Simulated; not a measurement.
# The band structure of Cs₃Sn₂Br₇

A slab with the composition Cs₃Sn₂Br₇, 11.7 Å thick; a = 5.839 Å in the plane. The plot shows bands computed with LDA and spin–orbit coupling (a plane-wave cutoff of 420 eV and 6 × 6 × 1 k-points). Zero is the top of the valence band.

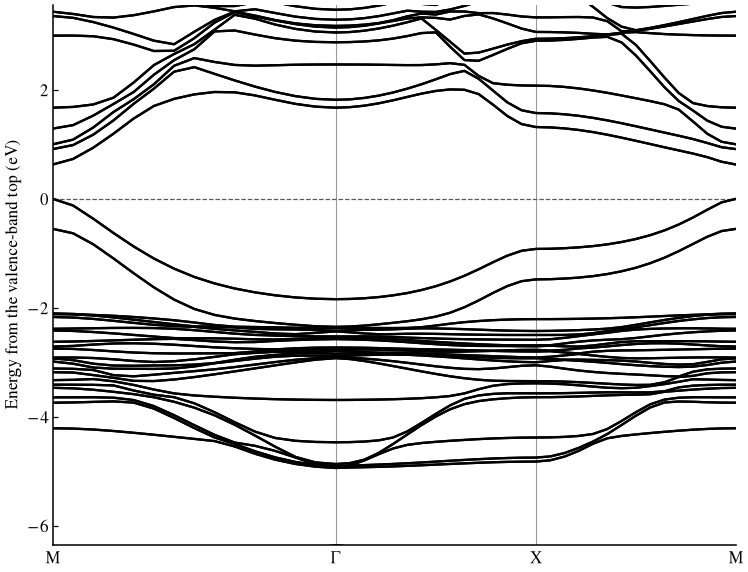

Both band edges lie at M on this path. The gap is 0.63 eV and direct on this path, to within 0.01 eV. The uppermost set of filled bands, 21 in number, spans 4.9 eV on these lines. LDA as a rule gives too small a gap, so the measured one is probably larger.

| point | highest filled (eV) | lowest empty (eV) | difference (eV) |
| --- | --- | --- | --- |
| M | 0.00 | 0.63 | 0.63 |
| Γ | −1.84 | 1.67 | 3.51 |
| X | −0.92 | 1.32 | 2.24 |

Measured cost: 8.9 min on 4 threads of Intel Xeon Platinum 8488C (Sapphire Rapids), shared host (SCF, fields at the nuclei and bands, LDA, spin-orbit, Cs3Sn2Br7, 12 atoms, k-mesh 6×6×1, cutoff 420 eV).
